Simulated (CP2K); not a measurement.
# GeS (SMILES [S+]#[Ge-]), step by step

Wanted: a geometry optimisation (PM3), then the harmonic vibrations of GeS. 

Program for the calculation: CP2K 2026.2.

2 further runs of the same task are left out: 1 that didn't finish, 1 set aside as unsound or not needed.

**Measured values to compare with.**

From Huber and Herzberg, Constants of Diatomic Molecules, for the gas: bond length 2.01209 Å.

The results are compared with them further down.

**1. The structure to begin with**

The species is GeS (2 atoms), meant as a singlet with charge 0. SMILES: `[S+]#[Ge-]`. The bond length is the measured one. The run starts from this shape.

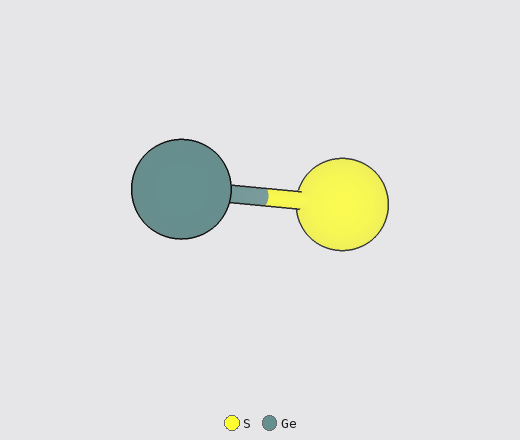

Viewed from a chosen angle; sulfur yellow, germanium teal.

**2. A structure relaxation at PM3 (run 1)**

Input file job.inp:

```
&GLOBAL
  PROJECT_NAME job
  RUN_TYPE GEO_OPT
  PRINT_LEVEL LOW
&END GLOBAL
&FORCE_EVAL
  METHOD Quickstep
  &DFT
    &QS
      METHOD PM3
      EPS_DEFAULT 1.0E-10
      &SE
        &COULOMB
          CUTOFF [angstrom] 50
          RC_RANGE [angstrom] 0
        &END COULOMB
        &EXCHANGE
          CUTOFF [angstrom] 50
          RC_RANGE [angstrom] 0
        &END EXCHANGE
      &END SE
    &END QS
    &POISSON
      PERIODIC NONE
      POISSON_SOLVER ANALYTIC
    &END POISSON
    &SCF
      SCF_GUESS ATOMIC
      EPS_SCF 1.0E-07
      MAX_SCF 100
      ADDED_MOS 2
      &DIAGONALIZATION
        ALGORITHM STANDARD
      &END DIAGONALIZATION
      &MIXING
        METHOD DIRECT_P_MIXING
        ALPHA 0.4
      &END MIXING
    &END SCF
    &PRINT
      &MOMENTS
        PERIODIC F
        REFERENCE COM
        MAX_MOMENT 1
      &END MOMENTS
      &MULLIKEN OFF
      &END MULLIKEN
      &HIRSHFELD OFF
      &END HIRSHFELD
    &END PRINT
  &END DFT
  &SUBSYS
    &CELL
      ABC 12 12 14
      PERIODIC NONE
    &END CELL
    &COORD
      S      6.000000     6.000000     5.993957
      Ge     6.000000     6.000000     8.006043
    &END COORD
  &END SUBSYS
&END FORCE_EVAL
&MOTION
  &GEO_OPT
    OPTIMIZER BFGS
    MAX_ITER 100
    MAX_FORCE 1.0E-04
    RMS_FORCE 6.7E-05
  &END GEO_OPT
  &PRINT
    &TRAJECTORY
      &EACH
        GEO_OPT 1
      &END EACH
    &END TRAJECTORY
    &FORCES ON
      &EACH
        GEO_OPT 1
      &END EACH
    &END FORCES
    &RESTART OFF
    &END RESTART
    &RESTART_HISTORY OFF
    &END RESTART_HISTORY
  &END PRINT
&END MOTION
```

Run with:

```console
$ OMP_NUM_THREADS=1 cp2k.psmp job.inp > job.out
```

The program printed:

```text
CP2K| version string:                                       CP2K version 2026.2
[...]
 GLOBAL| Method name                                                        CP2K
[...]
 GLOBAL| Run type                                                        GEO_OPT
[...]
                             - Atoms:                                          2
[...]
                             - Spherical basis functions:                      8
[...]
 Number of electrons:                                                         10
[...]
     1 P_Mix/Diag. 0.40E+00    0.0     0.90766986        -8.9012094115 -8.90E+00
[...]
  *** SCF run converged in    67 steps ***
[...]
 ENERGY| Total FORCE_EVAL ( QS ) energy [hartree]             -9.943565770504165
[...]
 OPT| Step number                                                              0
[...]
 OPT| Total energy [hartree]                                       -9.9435657705
[...]
 OPT| Step number                                                              4
[...]
 OPT| Total energy [hartree]                                       -9.9988476549
[...]
 OPT| Step number                                                              5
[...]
 OPT| Total energy [hartree]                                       -9.9988476648
[...]
 ***                    GEOMETRY OPTIMIZATION COMPLETED                      ***
[...]
    13 DIIS/Diag.  0.15E-06    0.0     0.00000007        -9.9988476648 -4.44E-14
  *** SCF run converged in    13 steps ***
  Core-core repulsion energy [eV]:                            132.84854908865069
  Core Hamiltonian energy [eV]:                              -418.65649623605810
  Two-electron integral energy [eV]:                           27.45093043211153
  Electronic energy [eV]:                                    -404.93103102000231
  Total energy [eV]:                                         -272.08248193135159
  Atomic reference energy [eV]:                               274.22980341529131
  Heat of formation [kcal/mol]:                                49.51841371419012
[...]
 SE_DIPOLE| Moment [Debye]          0.00000000       0.00000000      -0.48299440
 SE_DIPOLE| Derivative [a.u.]       0.00000000       0.00000000       0.00000000
 ENERGY| Total FORCE_EVAL ( QS ) energy [hartree]             -9.998847664845837
[...]
```

It took 0.46 s on 1 thread of Arm Neoverse V1, shared host.

The path in brief:

```
step  energy from the first frame kept (eV)  largest force (eV/Å)
   1                                 0.0000                2.7239
   2                                 0.0954                3.9422
   3                                -0.1113                0.1508
   4                                -0.1116                0.0044
   5                                -0.1116                0.0000
   6                                -0.1116                0.0000
```

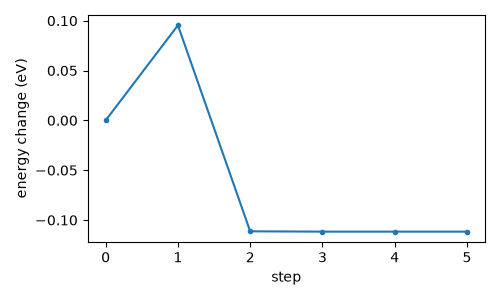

Energy along the run.

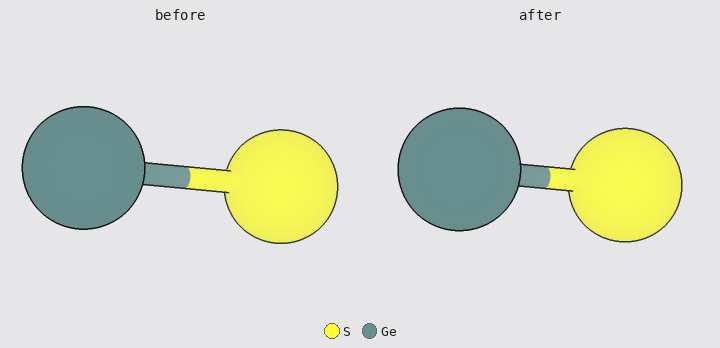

Before and after, at one scale.

After the run. Bond lengths: S1–Ge2 1.691 Å.

**3. Vibrational wavenumbers at PM3 (run 2)**

Input file qs.inp:

```
&GLOBAL
   PROJECT qs
   RUN_TYPE VIBRATIONAL_ANALYSIS
   PRINT_LEVEL LOW
&END GLOBAL

&VIBRATIONAL_ANALYSIS
   DX 0.01
   INTENSITIES T
   NPROC_REP 1
   &PRINT
      &PROGRAM_RUN_INFO ON
      &END PROGRAM_RUN_INFO
   &END PRINT
&END VIBRATIONAL_ANALYSIS

&FORCE_EVAL
   METHOD Quickstep
   &DFT
      &QS
         METHOD PM3
         EPS_DEFAULT 1.0E-10
         &SE
            &COULOMB
               CUTOFF [angstrom] 50
               RC_RANGE [angstrom] 0
            &END COULOMB
            &EXCHANGE
               CUTOFF [angstrom] 50
               RC_RANGE [angstrom] 0
            &END EXCHANGE
         &END SE
      &END QS
      &POISSON
         PERIODIC NONE
         POISSON_SOLVER ANALYTIC
      &END POISSON
      &SCF
         SCF_GUESS ATOMIC
         EPS_SCF 1.0E-08
         MAX_SCF 100
         ADDED_MOS 2
         &DIAGONALIZATION
            ALGORITHM STANDARD
         &END DIAGONALIZATION
         &MIXING
            METHOD DIRECT_P_MIXING
            ALPHA 0.4
         &END MIXING
      &END SCF
      &PRINT
         &MOMENTS
            PERIODIC F
            REFERENCE COM
            MAX_MOMENT 1
         &END MOMENTS
         &MULLIKEN OFF
         &END MULLIKEN
         &HIRSHFELD OFF
         &END HIRSHFELD
      &END PRINT
   &END DFT
   &SUBSYS
      &CELL
         ABC 12 12 13.7
         PERIODIC NONE
      &END CELL
      &COORD
         S      6.000000     6.000000     6.004734
         Ge     6.000000     6.000000     7.695266
      &END COORD
   &END SUBSYS
&END FORCE_EVAL
```

Run with:

```console
$ OMP_NUM_THREADS=1 cp2k.psmp -i qs.inp -o qs.out
```

The program printed:

```text
CP2K| version string:                                       CP2K version 2026.2
[...]
 GLOBAL| Method name                                                        CP2K
[...]
 GLOBAL| Run type                                           VIBRATIONAL_ANALYSIS
[...]
                             - Atoms:                                          2
[...]
                             - Spherical basis functions:                      8
[...]
  Dipole moment [Debye]
    X=   -0.00000001 Y=    0.00000003 Z=    0.00315194     Total=     0.00315194
 VIB|
[...]
 VIB|Frequency (cm^-1)  6.6606167731E+02
 VIB|IR int (KM/Mole)   8.9233328862E+00
[...]
```

Wall time 0.89 s (1 thread of Arm Neoverse V1, shared host).

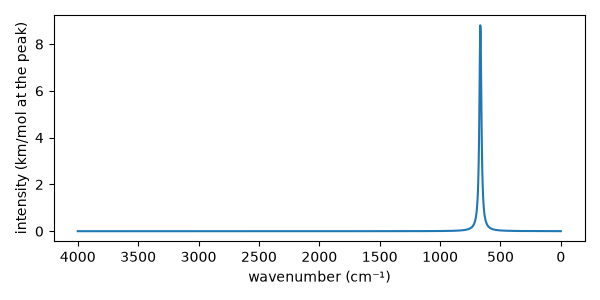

Harmonic infrared spectrum, unscaled, lines broadened by 10 cm⁻¹.

**4. Results**

```
                           quantity          value
run 1, PM3: total energy at the end    -9.99885 Eh
          run 1, PM3: dipole moment         0.48 D
            run 1, PM3: bond length        1.691 Å
      run 1, PM3: heat of formation  49.5 kcal/mol
    run 2, PM3: harmonic wavenumber       666 cm⁻¹
      run 2, PM3: zero-point energy     4.0 kJ/mol
```

In words: The optimisation (run 1, PM3) took 5 steps. Experiment gives 2.012 Å for the bond length (Huber and Herzberg, Constants of Diatomic Molecules), so the computed value is 0.322 Å (16 %) too low. The one mode (run 2, PM3) is real, so the shape is a minimum at this level.
